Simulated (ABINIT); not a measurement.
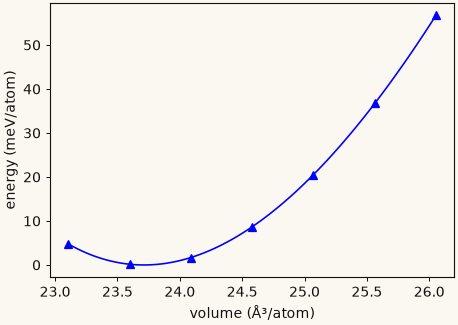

The plot gives the computed energy against volume for ZrSnTe, space group P4/nmm (No. 129).

Cell as given: a = 4.097 Å, b = 4.097 Å, c = 8.786 Å, α = 90.00°, β = 90.00°, γ = 90.00°; 6 atoms.

Method: plane-wave DFT, no spin polarisation; energies at scaled volumes of the given cell, shape and fractions fixed, counted from the fit's minimum, third-order Birch-Murnaghan fit (ABINIT 10.8.3). Level: PBEsol.

- k mesh: 7×7×3
- occupations: Fermi–Dirac
- smearing width: 0.05 eV
- potentials: JTH PAW PBE v2.0
- wave cutoff: 598.7 eV
- program settings: ecut fine grid 1197.3 eV

### Give the fitted equation-of-state parameters.

A third-order Birch–Murnaghan fit gives V0 = 23.71 Å³/atom, B0 = 93.8 GPa and B′ = 4.6.

Caveats: pressures at fixed basis lie under the slope of the energies; shape and atomic fractions are frozen while scaling, which makes layered, chain and framework solids too stiff.

Run time: the PBEsol equation of state behind this (6 atoms in its input) took 6.2 min of wall time on 4 MPI ranks of Arm Neoverse V2. Command: `mpirun --bind-to none -np 4 abinit run.abi > log 2>&1`. The host was shared with other jobs, which can slow a run.
